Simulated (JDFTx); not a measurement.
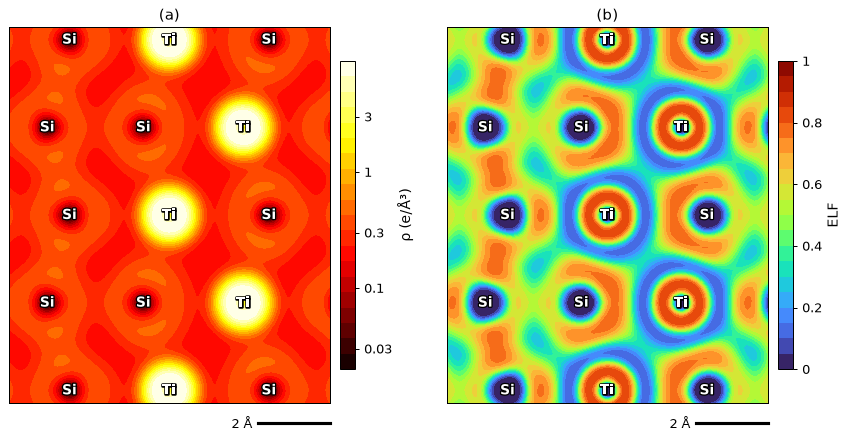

Figure 1: TiSi$_{2}$. (a) valence pseudo-density; (b) electron localisation function on the (101) plane of the conventional cell.

Space group Fddd; a structure from a database of computed crystals, not necessarily the ambient phase; computed pressure about 2 GPa in this cell.

All numbers below come from Kohn-Sham DFT of a periodic cell, PBE, PseudoDojo-SR-PBE-0.5-standard in JDFTx 1.7.0 (patched build).

Input file:

```
lattice \
    0.0000000000     4.5155231642     4.5155231642 \
    7.7809781326     0.0000000000     7.7809781326 \
    8.0557094062     8.0557094062     0.0000000000
coords-type Lattice
ion Ti     0.7500000000     0.7500000000     0.7500000000 1
ion Ti     0.5000000000     0.5000000000     0.5000000000 1
ion Si     0.4125656100     0.0874343900     0.4125656100 1
ion Si     0.0874343900     0.4125656100     0.0874343900 1
ion Si     0.1625656100     0.8374343900     0.1625656100 1
ion Si     0.8374343900     0.1625656100     0.8374343900 1

ion-species pseudo/Ti.upf
ion-species pseudo/Si.upf
elec-cutoff 42 336
elec-ex-corr gga-PBE
kpoint-folding 5 5 5
elec-smearing Fermi 0.0018374661
elec-n-bands 27
electronic-SCF nIterations 100 energyDiffThreshold 1e-09
electronic-minimize nIterations 30 energyDiffThreshold 1e-7
converge-empty-states yes
forces-output-coords Cartesian

dump-name run.$VAR
dump End Ecomponents EigStats BandEigs Kpoints Forces Stress State ElecDensity Dtot KEdensity
```

Launched as:

```sh
jdftx -c 1 -i TiSi2.in -o TiSi2.out
```

Below, planes, directions and counts refer to the conventional cell (a = 4.78 Å, b = 8.24 Å, c = 8.53 Å, α = 90.00°, β = 90.00°, γ = 90.00°).

Read the bonding off the picture.

Answer. Atoms in the plane: Ti and Si. Si–Si (2.52 Å): ρ at the midpoint is about 0.4 e/Å³; the ELF peaks at about 0.80 between the atoms. Ti–Si (2.55 Å): ρ is about 0.33 e/Å³ halfway; the ELF peaks at about 0.75 in the valence shell of Si, 0.9 Å from its nucleus, and is about 0.40 at the midpoint. Between the atoms the lowest density in this plane is 0.18 e/Å³. The features right at Ti lie inside the core regions, where the map follows smoothed inner orbitals and isn't to be read closely.

Cost: the PBE single point behind this (6 atoms in its input) took 7.7 min of wall time on one thread of Intel Xeon 6975P-C (Granite Rapids). The host was shared with other jobs.
